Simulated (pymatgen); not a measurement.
# Powder pattern of SiC

SiC is cubic, space group F4̄3m (No. 216). This is a computed pattern, not a measured one: kinematic X-ray intensities for Cu Kα radiation (1.5418 Å) from 10° to 120°, with the atoms at rest and neutral spherical atoms. Lines under 0.5 % of the strongest are left out. Each line is drawn as a peak 0.44° wide.

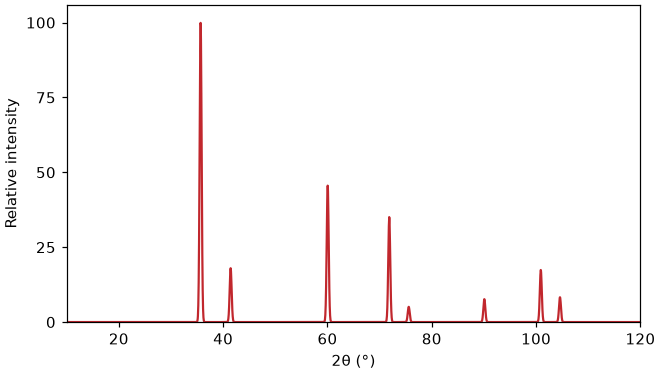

**Which spacing of lattice planes gives the strongest line?** d = λ / (2 sin θ) = 1.5418 / (2 × sin 17.840°) = 2.516 Å; the planes are (111).

**The line at 71.85° is (311). How long is the edge of the cubic cell?** a = d√11 = 1.314 × 3.317 = 4.36 Å.

**Where would the line at 71.85° stand with Cr Kα radiation (2.291 Å)?** The spacing stays at 1.314 Å, so sin θ = 2.291 / (2 × 1.314) = 0.8718 and 2θ = 121.3°.

The run (pymatgen, X-ray powder pattern, SiC) took 1.1 s on 1 thread of AMD EPYC 9R45 (Zen 5), shared host.
